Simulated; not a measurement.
# CHGaGe (triplet): from a generated start to a stationary point

Where does this start of CHGaGe (triplet) end when it is relaxed?

The runs use an electronic-structure code, Gaussian basis; UKS PBE0/def2-TZVP.

## Step 1: Where the work starts

4 atoms, charge 0, spin multiplicity 3.

Atoms are counted from 1 here; the program's logs count them from 0.

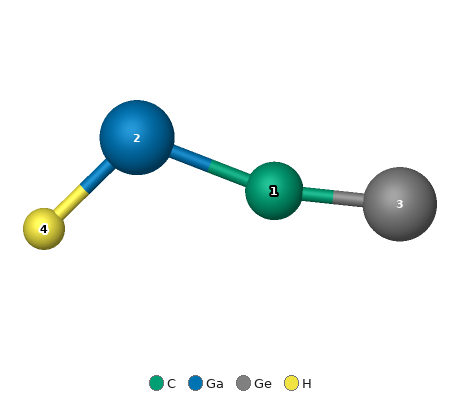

The starting geometry (carbon teal, gallium blue, germanium grey, hydrogen yellow); atoms are numbered from 1 in the order of the file.

As a file:

```xyz
4
CHGaGe
C     0.3455   -0.7944   -0.0075
Ga    0.2474    1.3094    0.0341
Ge    0.8995   -2.5133   -0.0282
H    -1.4924    1.9983    0.0016
```

The start was built by rule and, where that kept it together, relaxed with GFN2-xTB. Sticks and bond lists go by distance. No spin-orbit coupling is included. 

## Step 2: The run

The input, in.yaml:

```yaml
crystal:
  periodic: [false, false, false]
  atoms:
    - {symbol: C, position_ang: [0.345504, -0.794398, -0.007510]}
    - {symbol: Ga, position_ang: [0.247441, 1.309392, 0.034097]}
    - {symbol: Ge, position_ang: [0.899468, -2.513296, -0.028197]}
    - {symbol: H, position_ang: [-1.492413, 1.998301, 0.001610]}
basis:
  gaussian: {orbitals: def2-TZVP}
magnetization: {spin_polarized: true, initial_magnetization: 2}
hamiltonian: {xc: pbe0}
relax: {f_tol: 0.004, max_steps: 80}
```

Run with:

```
dft run in.yaml --threads 1 --pin off --events-out ev --progress --plain --max-ram 2176MiB
```

Output:

```text
Functional definition: PBE0
  name "PBE0"
  cite "Adamo & Barone, J. Chem. Phys. 110, 6158 (1999) doi:10.1063/1.478522"
  cite "Perdew, Burke & Ernzerhof, Phys. Rev. Lett. 77, 3865 (1996) doi:10.1103/PhysRevLett.77.3865"
  parent pbe
  parameter a = 0.25
  parameter kappa = 0.804
  parameter beta = 0.06672455060314922
  exchange = (1 - a)*pbe_x(kappa = kappa, mu = beta*pi^2/3) + a*exact_x
  correlation = pbe_c(beta = beta)
1038 factors; their error is unknown
mean field evaluation 1: about -109916.0200 eV, gradient 5.0e1 eV
mean field evaluation 2: about -109853.6488 eV, gradient 9.0e1 eV
mean field evaluation 4: about -109927.0837 eV, gradient 1.8e1 eV
mean field evaluation 8: about -109929.0458 eV, gradient 5.0e-1 eV
mean field evaluation 16: about -109929.5241 eV, gradient 1.1e-2 eV
mean field evaluation 32: about -109929.5241 eV, gradient 5.1e-5 eV
mean field -109929.52410892 eV, -4039.8354980953 hartree, gradient 1.3e-6 eV, S^2 2.017209; 6 other end points of the search recorded, 0 dependent functions left out
the calculation of the forces begins
reference -109929.52413435 eV, -4039.8354990297 hartree; 36, 34 occupied and 97, 99 virtual orbitals, 1038 factors
relax step   1: F+E_penalty+E_count = -109929.52410892 eV  Δ(F+E_penalty+E_count) = +0.000e0 eV  max|allowed force component| = 1.627e0 eV/Å  Δτ_max = 0.0000 Å  (128 SCF iters, accepted)
these checks for a lower state are left out or cut short: starts, cluster_reference, orbital_swaps, neighbouring_geometries, increment
1038 factors; their error is unknown
mean field evaluation 64: about -109929.9416 eV, gradient 3.9e-4 eV
mean field -109929.94159014 eV, -4039.8508402470 hartree, gradient 3.9e-7 eV, S^2 2.009809; 0 other end points of the search recorded, 0 dependent functions left out
the calculation of the forces begins
reference -109929.94161590 eV, -4039.8508411935 hartree; 36, 34 occupied and 97, 99 virtual orbitals, 1038 factors
relax step   2: F+E_penalty+E_count = -109929.94159014 eV  Δ(F+E_penalty+E_count) = -4.175e-1 eV  max|allowed force component| = 1.198e0 eV/Å  Δτ_max = 0.1949 Å  (101 SCF iters, accepted)
these checks for a lower state are left out or cut short: starts, cluster_reference, orbital_swaps, neighbouring_geometries, increment
1038 factors; their error is unknown
mean field -109929.99879304 eV, -4039.8529424149 hartree, gradient 7.3e-7 eV, S^2 2.008800; 0 other end points of the search recorded, 0 dependent functions left out
the calculation of the forces begins
reference -109929.99881850 eV, -4039.8529433505 hartree; 36, 34 occupied and 97, 99 virtual orbitals, 1038 factors
relax step   3: F+E_penalty+E_count = -109929.99879304 eV  Δ(F+E_penalty+E_count) = -5.720e-2 eV  max|allowed force component| = 2.237e-1 eV/Å  Δτ_max = 0.0570 Å  (88 SCF iters, accepted)
these checks for a lower state are left out or cut short: starts, cluster_reference, orbital_swaps, neighbouring_geometries, increment
1038 factors; their error is unknown
mean field evaluation 96: about -109930.0001 eV, gradient 2.4e-5 eV
mean field -109930.00014771 eV, -4039.8529921978 hartree, gradient 4.9e-6 eV, S^2 2.008898; 0 other end points of the search recorded, 0 dependent functions left out
the calculation of the forces begins
reference -109930.00017319 eV, -4039.8529931344 hartree; 36, 34 occupied and 97, 99 virtual orbitals, 1038 factors
relax step   4: F+E_penalty+E_count = -109930.00014771 eV  Δ(F+E_penalty+E_count) = -1.355e-3 eV  max|allowed force component| = 2.042e-2 eV/Å  Δτ_max = 0.0101 Å  (61 SCF iters, accepted)
these checks for a lower state are left out or cut short: starts, cluster_reference, orbital_swaps, neighbouring_geometries, increment
1038 factors; their error is unknown
mean field -109930.00028073 eV, -4039.8529970864 hartree, gradient 4.7e-7 eV, S^2 2.008873; 0 other end points of the search recorded, 0 dependent functions left out
the calculation of the forces begins
reference -109930.00030621 eV, -4039.8529980229 hartree; 36, 34 occupied and 97, 99 virtual orbitals, 1038 factors
relax step   5: F+E_penalty+E_count = -109930.00028073 eV  Δ(F+E_penalty+E_count) = -1.330e-4 eV  max|allowed force component| = 1.217e-2 eV/Å  Δτ_max = 0.0042 Å  (94 SCF iters, accepted)
these checks for a lower state are left out or cut short: starts, cluster_reference, orbital_swaps, neighbouring_geometries, increment
1038 factors; their error is unknown
mean field -109930.00046099 eV, -4039.8530037107 hartree, gradient 5.5e-7 eV, S^2 2.008820; 0 other end points of the search recorded, 0 dependent functions left out
the calculation of the forces begins
reference -109930.00048646 eV, -4039.8530046469 hartree; 36, 34 occupied and 97, 99 virtual orbitals, 1038 factors
relax step   6: F+E_penalty+E_count = -109930.00046099 eV  Δ(F+E_penalty+E_count) = -1.803e-4 eV  max|allowed force component| = 6.290e-3 eV/Å  Δτ_max = 0.0136 Å  (91 SCF iters, accepted)
these checks for a lower state are left out or cut short: starts, cluster_reference, orbital_swaps, neighbouring_geometries, increment
1038 factors; their error is unknown
mean field evaluation 128: about -109929.5375 eV, gradient 4.1e-4 eV
mean field -109930.00047486 eV, -4039.8530042206 hartree, gradient 8.3e-6 eV, S^2 2.008832; 0 other end points of the search recorded, 0 dependent functions left out
the calculation of the forces begins
reference -109930.00050033 eV, -4039.8530051567 hartree; 36, 34 occupied and 97, 99 virtual orbitals, 1038 factors
relax step   7: F+E_penalty+E_count = -109930.00047486 eV  Δ(F+E_penalty+E_count) = -1.388e-5 eV  max|allowed force component| = 1.824e-3 eV/Å  Δτ_max = 0.0035 Å  (61 SCF iters, accepted)
1038 factors; their error is unknown
mean field evaluation 160: about -109930.0005 eV, gradient 1.4e-3 eV
mean field -109930.00047486 eV, -4039.8530042206 hartree, gradient 8.3e-6 eV, S^2 2.008832; 5 other end points of the search recorded, 0 dependent functions left out
the calculation of the forces begins
reference -109930.00050033 eV, -4039.8530051567 hartree; 36, 34 occupied and 97, 99 virtual orbitals, 1038 factors
Total energy: -109930.00050033 eV, -4039.8530051567 hartree
Atom 0 at     0.354228    -0.683721    -0.004788 Å, force     0.001362    -0.000905     0.000035 eV/Å
Atom 1 at     0.135908     1.232050     0.029414 Å, force    -0.001011    -0.001003    -0.000053 eV/Å
Atom 2 at     0.839194    -2.406046    -0.027671 Å, force    -0.000889     0.001824     0.000005 eV/Å
Atom 3 at    -1.329330     1.857716     0.003045 Å, force     0.000539     0.000084     0.000014 eV/Å
Dipole moment:     0.068758    -0.145041    -0.001168 e Å
```

Wall time 3.9 min (1 thread of Arm Neoverse V2, shared host); peak memory 0.64 GiB.

Relaxation path:

```
step  energy from step 1 (eV)  largest force component (eV/Å)
   1                   0.0000                          1.6270
   2                  -0.4175                          1.1976
   3                  -0.4747                          0.2237
   4                  -0.4760                          0.0204
   5                  -0.4762                          0.0122
   6                  -0.4764                          0.0063
   7                  -0.4764                          0.0018
```

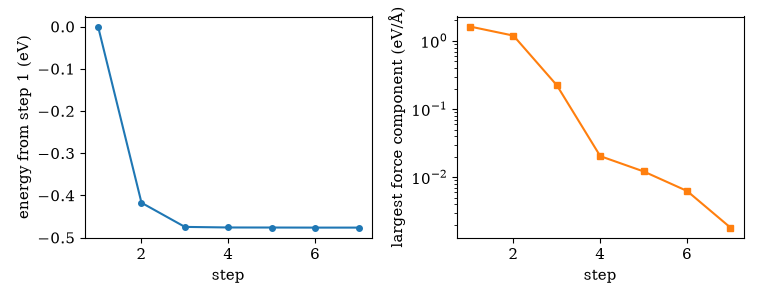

Energy and largest force along the relaxation.

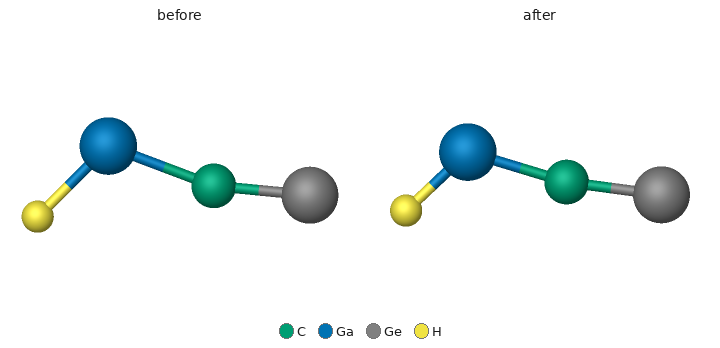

Before and after, at one scale.

Distances of close pairs at the start and the end, largest changes first:

```
  bond  before (Å)  after (Å)  change (Å)
Ga2–H4       1.872      1.593      -0.278
C1–Ga2       2.106      1.928      -0.178
C1–Ge3       1.806      1.789      -0.017
```

Mulliken charges at the end point, from the report:

```
atom  value (e)
  C1      -0.24
 Ga2       0.16
 Ge3       0.14
  H4      -0.06
```

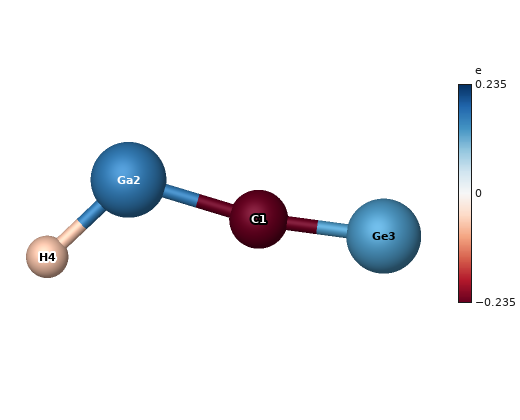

Mulliken charges at the end point, from the report, as colours on the atoms.

At the end: Bond lengths: C1–Ga2 1.928 Å, C1–Ge3 1.789 Å, Ga2–H4 1.593 Å. Angles: Ga2–C1–Ge3 170.8°, C1–Ga2–H4 119.6°.

## Step 3: Summary of results

| quantity | value |
| --- | --- |
| steps | 7 |
| energy gained | 0.476 eV |
| shift from the start (rms) | 0.152 Å |
| total energy | -109930.0005 eV |
| dipole moment | 0.77 D |
| ⟨S²⟩ | 2.009 |

What this shows: The bonds of the start are those of the end. Ga2–H4 went from 1.872 to 1.593 Å. No vibrations were run, so this is a stationary point, not a proven minimum, and this spin need not be the ground state's.
